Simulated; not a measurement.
# C₅H₄FN: single-point calculation

The run: single-point calculation of C₅H₄FN. Method and program: RKS LC-wPBE/def2-TZVPP.

The geometry comes from this level: PBE0-D4/def2-TZVP.

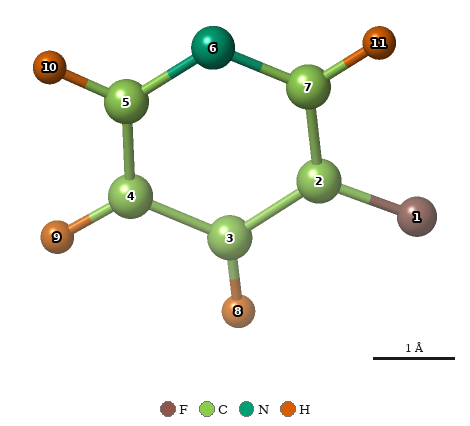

*The structure as given in the input (ball-and-stick view, seen at a tilt; atoms are numbered from 1 in the order of the input).*

Bond lengths as drawn: C–C 1.38 to 1.39 Å, C–F 1.34 Å, C–H 1.08 to 1.09 Å and C–N 1.33 Å.

### The input
```yaml
crystal:
  periodic: [false, false, false]
  atoms:
    - {symbol: F, position_ang: [-0.548209, -2.501770, -0.214984]}
    - {symbol: C, position_ang: [-0.267153, -1.196811, -0.174567]}
    - {symbol: C, position_ang: [0.003851, -0.587959, 1.032043]}
    - {symbol: C, position_ang: [0.287648, 0.767487, 1.004741]}
    - {symbol: C, position_ang: [0.283997, 1.428553, -0.214782]}
    - {symbol: N, position_ang: [0.020913, 0.828615, -1.370152]}
    - {symbol: C, position_ang: [-0.251561, -0.468665, -1.351399]}
    - {symbol: H, position_ang: [-0.009525, -1.161908, 1.950560]}
    - {symbol: H, position_ang: [0.509050, 1.304645, 1.918982]}
    - {symbol: H, position_ang: [0.503094, 2.490806, -0.264103]}
    - {symbol: H, position_ang: [-0.466803, -0.959894, -2.295839]}
basis:
  gaussian: {orbitals: def2-TZVPP}
hamiltonian: {xc: {name: LC-wPBE}}
output: {orbitals: {seedname: orbitals}}
```

Machine: 4 threads of AMD EPYC, 23 GiB of memory available, shared host.

Command:
```bash
dft run in.yaml --threads 4 --pin off --events-out ev --progress --plain --max-ram 10444MiB
```

### What the program printed
```
Functional definition: LC-wPBE
  name "LC-wPBE"
  cite "Vydrov & Scuseria, J. Chem. Phys. 125, 234109 (2006) doi:10.1063/1.2409292"
  cite "Heyd & Scuseria, J. Chem. Phys. 120, 7274 (2004) doi:10.1063/1.1668634"
  cite "Ernzerhof & Perdew, J. Chem. Phys. 109, 3313 (1998) doi:10.1063/1.476928"
  cite "Perdew, Burke & Ernzerhof, Phys. Rev. Lett. 77, 3865 (1996) doi:10.1103/PhysRevLett.77.3865"
  parent pbe
  parameter omega = 0.4/bohr
  exchange = pbe_x_sr(omega) + exact_x_lr(omega)
  correlation = pbe_c
1447 factors; their error is unknown
412 factors; integrals over basis functions are off by at most 2.1e-5 eV
mean field evaluation 1: about -9449.7911 eV, gradient 4.3e1 eV
mean field evaluation 2: about -9451.7002 eV, gradient 3.3e1 eV
mean field evaluation 4: about -9453.6969 eV, gradient 2.5e0 eV
mean field evaluation 8: about -9453.7157 eV, gradient 6.8e-2 eV
mean field evaluation 16: about -9453.6769 eV, gradient 6.7e-4 eV
mean field -9453.67685386 eV, -347.4162164471 hartree, gradient 2.5e-5 eV, S^2 0.000000; 0 other end points of the search recorded, 0 dependent functions left out
reference -9453.67685387 eV, -347.4162164473 hartree; 25, 25 occupied and 248, 248 virtual orbitals, 1447 factors
Total energy: -9453.67685387 eV, -347.4162164473 hartree
```

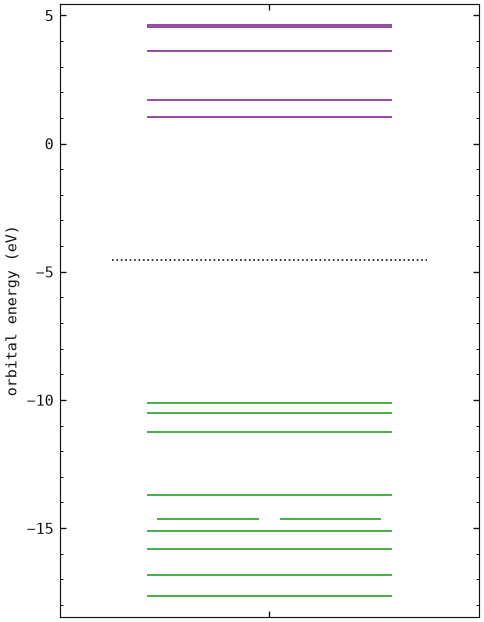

*Orbital energies near the frontier; the dotted line parts filled from empty levels, and levels within 0.02 eV of each other stand side by side.*

Highest filled −10.13 eV, lowest empty 1.03 eV, 11.16 eV apart.

### Results in brief

| quantity | value |
| --- | --- |
| outcome | converged |
| total energy | −9453.6769 eV |
| SCF solution under orbital rotations | stable |
| HOMO | −10.13 eV |
| LUMO | 1.03 eV |
| wall time | 2.7 s (CPU time 9.4 s) |
| peak memory | 0.57 GiB |
